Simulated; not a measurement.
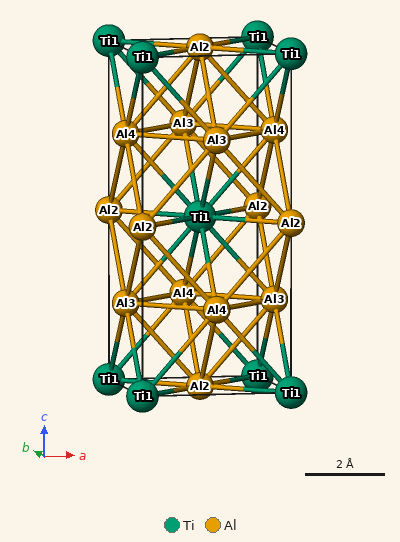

Figure 1. The structure as given in the input (ball-and-stick view of the cell 2 times as large as that of the calculation, set on its symmetry axes, seen slightly off an axis; atoms are numbered from 1 in the order of the input).

## Run report: TiAl₃, single-point calculation

- system: TiAl₃ (I4/mmm, 4 atoms in the cell)
- method: DFT, PBE, plane waves, PAW, no spin polarisation

The structure derives from a Materials Project entry. Figures and captions count atoms from 1; the log counts them from 0 in places.

**The program's output**
```
Warning: basis.ecutwfc = 240 eV is below the records' recommended 420 eV, and the density's cutoff is lower with it unless basis.ecutrho_ratio is high enough to keep the records' density cutoff: compare with a run at a higher cutoff
scf.n_extra_bands = 10 over 11 filled bands (N_el = 21.0): the run solves 21 bands
Engine: dft, x86_64-unknown-linux-gnu
Pseudopotentials: kind: paw
Pseudopotential: Ti, paw, valence charge 12, recommended cutoff 420 eV (normal), Ti.paw
Pseudopotential: Al, paw, valence charge 3, recommended cutoff 420 eV (normal), Al.paw
Functional definition: PBE
  parameter kappa = 0.804
  parameter beta = 0.06672455060314922
  exchange = pbe_x(kappa = kappa, mu = beta*pi^2/3)
  correlation = pbe_c(beta = beta)
Crystal: 4 atoms, lattice volume = 65.652 Å³
Basis set: ecut = 240 eV, 559 PW (Γ), exchange–correlation on 54×54×54 points (8 copies of the dense FFT grid, shifted against one another)
Bands: 21, of which v1, the nominal top of the filled ones, is band 11 counted from 1 (10 counted from 0)
Symmetry: 16 space group operations
Space group: I4/mmm (ITA 139), of the structure as read, at distance tolerance 4.0e-5 Å
k-points: 349 of 4096
Non-local potential: Ti, projectors of the file, l = 0: 3, l = 1: 2, l = 2: 3, l = 3: 1
Non-local potential: Al, projectors of the file, l = 0: 2, l = 1: 2, l = 2: 1
PAW form: soft (Blöchl's): semilocal exchange-correlation on the pseudo side does not see the compensation charge
PAW one-centre angular grid: Ti, 590 points (default); XC on 64 Gauss nodes
PAW one-centre angular grid: Al, 110 points (default); XC on 64 Gauss nodes
Initial density: superposition of atomic densities (neutral atoms: chi_scale 0, normalization atom), corrected by the library's trained network
Initial wavefunctions: pseudopotential atomic-orbital guess
Functional: x = pbe(κ = 0.804, μ = 0.2195149727645171), c = pbe(β = 0.06672455060314922)
SCF iter   1: F=—  HF=-4112.042886 eV  |F-HF|=—  |Δ(HF+E_count)|=         —  Δρ=2.05e-2  dr2=2.09e-1  ethr=1.77e-3  ⟨swp⟩=6.3  Hψ=40148  notcnv=0  defer=9
preconditioner: auto → Kerker (q_TF=auto, 2.256 Å⁻¹)  [metal: Δε(μ)=0.009 eV  Ē_g=7.778 eV  σ=0.150 eV  W_gap=0.02  n_scr=10 (ndim 8)  ℏωp=16.5 eV  f_vac=0.000  D(μ)=1.72/eV (n_scr^D=10)]
SCF iter   2: F=—  HF=-4111.974710 eV  |F-HF|=—  |Δ(HF+E_count)|=   6.82e-2  Δρ=8.99e-3  dr2=4.04e-2  ethr=9.95e-4  ⟨swp⟩=2.2  Hψ=13281  notcnv=0  defer=70
SCF iter   3: F=—  HF=-4111.962420 eV  |F-HF|=—  |Δ(HF+E_count)|=   1.23e-2  Δρ=1.10e-3  dr2=6.20e-4  ethr=1.92e-4  ⟨swp⟩=2.0  Hψ=13403  notcnv=0  defer=70
SCF iter   4: F=—  HF=-4111.962439 eV  |F-HF|=—  |Δ(HF+E_count)|=   1.85e-5  Δρ=2.40e-4  dr2=5.68e-5  ethr=2.95e-6  ⟨swp⟩=2.4  Hψ=10938  notcnv=0  defer=70
SCF iter   5: F=—  HF=-4111.962518 eV  |F-HF|=—  |Δ(HF+E_count)|=   7.94e-5  Δρ=9.06e-5  dr2=9.75e-6  ethr=2.70e-7  ⟨swp⟩=1.0  Hψ=7245  notcnv=0  defer=146
SCF iter   6: F=—  HF=-4111.962517 eV  |F-HF|=—  |Δ(HF+E_count)|=   1.29e-6  Δρ=1.53e-5  dr2=2.67e-7  ethr=4.64e-8  ⟨swp⟩=1.0  Hψ=7109  notcnv=0  defer=149
SCF iter   7: F=-4111.962517 eV  HF=-4111.962517 eV  |F-HF|=2.85e-10  |Δ(HF+E_count)|=   3.16e-8  Δρ=1.02e-6  dr2=6.59e-10  ethr=4.76e-10  ⟨swp⟩=8.5  Hψ=31731  notcnv=0
SCF 1 converged in 7 iterations: F = -4111.962517 eV  dr2 = 6.59e-10
  greatest PAW one-centre occupation: 1.034 electrons in one spin orbital (limit 2), on the Ti atom at site 0 (counted from 0), in its partial waves of l = 1
```

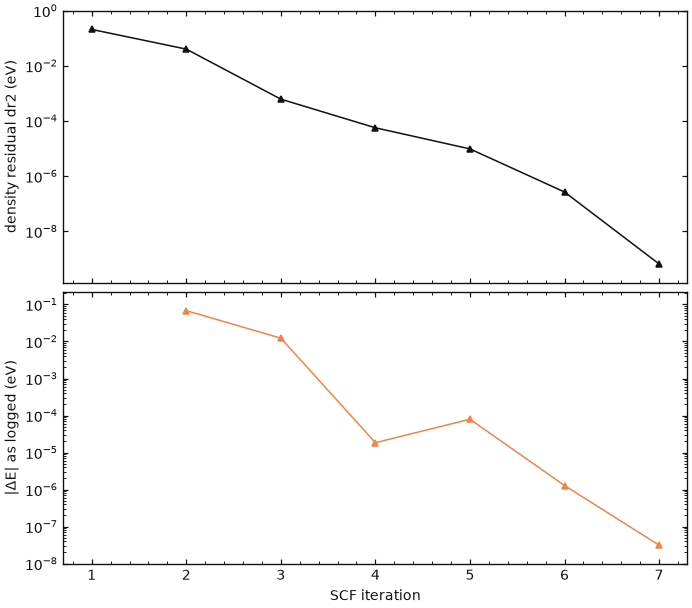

Figure 2. Convergence of the self-consistent field: density residual dr2 and size of the energy change against the SCF iteration. The residual falls at every step.

```
NSCF: frozen V_eff on 130 k-points
NSCF: frozen V_eff on 1063 k-points
SCF converged after 7 iterations
Free energy (F): -4111.962517 eV
Harris-Foulkes:  -4111.962517 eV  (|F-HF|=2.85e-10)
Internal energy: -4111.824615 eV  (E = F + TS)
E sigma→0 (E₀):  -4111.893566 eV
Entropy (-TS):   -0.137902 eV (-34.476 meV/atom)
Fermi energy:    9.242314 eV
--- Per-component energies (eV) ---
  E_band       = -163.818464
  E_kinetic    = 344.936843
  E_local      = -1210.244412  (includes V_loc(G=0)·N_el)
  E_nonlocal   = 39.978132
  E_hartree    = 529.624584
  E_xc         = -217.802575
  E_vxc        = -210.321256  (∫ρ·V_xc dr)
  E_paw        = -2451.645796  (= ΣΔE_a)
  E_vpaw       = -187.418363  (= ΣTr[D̂ρ^β])
  E_aug_tail   = 0.002127  (compensation charges beyond the density's cutoff)
  E_ewald      = -1146.673519
  E_smearing   = -0.137902  (= −TS)
  E_closure    = 0.000000  (closes the sum)
  Σ components = -4111.962517   (vs F -4111.962517, Δ=0.00e0)
--- Forces (eV/Å), atoms counted from 1 ---
  atom   1  Ti     0.00000000    -0.00000000     0.00000000
  atom   2  Al     0.00000000     0.00000000     0.00000000
  atom   3  Al     0.00000000     0.00000000     0.00000000
  atom   4  Al     0.00000000     0.00000000    -0.00000000
  max |Σ_I F_I| component: 8.67e-18 eV/Å
--- Stress (GPa, compression-positive) ---
        0.004451       0.000000       0.000000
        0.000000       0.004451      -0.000000
        0.000000      -0.000000      -0.006771
  P = ⅓ Tr σ = 0.0007 GPa (0.007 kbar)
--- Band table (eV; the first three rows and the last of 349) ---
  k-point 0: bands = ["-47.8906", "-24.0364", "-24.0364", "-23.9858", "-0.7229", "6.3432", "6.6386", "7.8860", "8.0065", "8.0065", "9.9901", "10.9018", "10.9018", "11.3124", "11.4038", "12.7585", "12.8165", "12.8165", "15.1214", "15.7473", "17.9929"]
  k-point 1: bands = ["-47.8900", "-24.0338", "-24.0312", "-23.9716", "-0.6435", "6.4169", "6.6135", "7.7403", "7.7930", "8.0076", "9.6456", "10.9807", "10.9957", "11.2363", "11.5572", "12.7626", "12.9752", "13.2448", "15.4622", "15.7770", "16.6280"]
  k-point 2: bands = ["-47.8899", "-24.0403", "-24.0342", "-23.9662", "-0.4070", "6.4917", "6.5995", "7.1520", "7.5665", "8.0003", "8.8877", "11.0487", "11.0895", "11.1711", "11.9292", "12.6812", "13.5566", "14.1665", "14.8242", "15.9209", "16.6947"]
  k-point 348: bands = ["-47.8855", "-23.9887", "-23.9887", "-23.8930", "0.8574", "1.7495", "7.2899", "8.3661", "8.3661", "9.0315", "9.9716", "9.9716", "10.1516", "12.2038", "13.6231", "15.1786", "15.2420", "15.3509", "15.3509", "16.8573", "16.8573"]
--- Löwdin populations: 4 sites ---
  site symbol       q [e]
     0     Ti     11.5215
     1     Al      3.0848
     2     Al      3.1233
     3     Al      3.1233
  spilling = 0.007003 (of n_electrons = 21.000000)
--- Bader charges: 4 sites ---
  site symbol  charge [e]  shift [e]
     0     Ti      1.0502     0.0009
     1     Al     -0.3529     0.0008
     2     Al     -0.3486     0.0001
     3     Al     -0.3486     0.0001
  estimated error of the sums over rays = 9.2e-4 e
```

**File bader_charges.tsv**
```
# site	symbol	x_ang	y_ang	z_ang	partial_charge_e	electrons	volume_ang3	relative_density_drop	shared_charge_e	partial_wave_shift_e
# quadrature_error_electrons = 9.2e-4
0	Ti	0.0000	0.0000	0.0000	1.05017	20.94983	11.77	-	1.05017	0.00093
1	Al	0.0000	0.0000	4.3501	-0.35290	13.35290	17.98	-	-0.35290	0.00083
2	Al	0.0000	1.9424	2.1751	-0.34865	13.34865	17.95	-	-0.34865	0.00005
3	Al	1.9424	0.0000	2.1751	-0.34862	13.34862	17.95	-	-0.34862	0.00005
```

This output came from the following input.

**Input file**
```yaml
crystal:
  lattice:
    - [-1.9424184953, 1.9424184953, 4.3501139534]
    - [1.9424184953, -1.9424184953, 4.3501139534]
    - [1.9424184953, 1.9424184953, -4.3501139534]
  atoms:
    - { symbol: Ti, position: [0.0, 0.0, 0.0] }
    - { symbol: Al, position: [0.5, 0.5, 0.0] }
    - { symbol: Al, position: [0.75, 0.25, 0.5] }
    - { symbol: Al, position: [0.25, 0.75, 0.5] }
basis:
  ecutwfc: 240.0
kpoints:
  mp_grid: { grid: [16, 16, 16] }
  band_path:
    path:
      - [[0.0, 0.0, 0.0], [0.0, 0.0, 0.5], [0.25, 0.25, 0.25], [0.0, 0.5, 0.0], [0.0, 0.0, 0.0], [0.5, 0.5, -0.5], [0.29984532, 0.70015468, -0.29984532]]
      - [[-0.29984532, 0.29984532, 0.29984532], [0.0, 0.0, 0.0]]
      - [[0.0, 0.0, 0.5], [-0.09969063, 0.09969063, 0.5]]
      - [[0.5, 0.5, -0.09969063], [0.5, 0.5, -0.5]]
    npoints: 14
hamiltonian:
  xc: pbe
scf:
  occupations: { method: fermi_dirac, width: 0.15 }
  n_extra_bands: 10
output:
  forces: true
  stress: true
  eigenvalues: true
  populations: true
  dos: { projected: true, de: 0.02, nscf_kmesh: { grid: [24, 24, 24] } }
  bader: true
  write_density: true
  write_potential: true
  elf: true
  volumetric_format: npy
```

Command:
```bash
dft run input.yaml --threads 1 --pin off --max-ram 2560MiB --backend cpu --events-out ev --progress --plain --runs-dir out
```

**Summary**

| quantity | value |
| --- | --- |
| outcome | converged |
| space group (tolerance 0.01 Å) | I4/mmm (139) |
| electrons treated | 21 |
| free energy | −4111.9625 eV |
| Fermi energy | 9.242 eV |
| gap on the k-point mesh | none (metallic) |
| pressure | 0.00 GPa |
| largest force (length of the vector) | under 0.001 eV/Å |
| hardware | 1 thread of AMD EPYC (Zen 3), 192 GiB of memory available, shared host |
| wall time | 2 min |
| peak memory | 0.67 GiB |

**Notes**

These settings are looser than, or depart from, a standard set-up, so the numbers are not reference values for this system. Results for this metal are sensitive to the k-point mesh. Warnings of the run: the cutoff is below the recommended one.
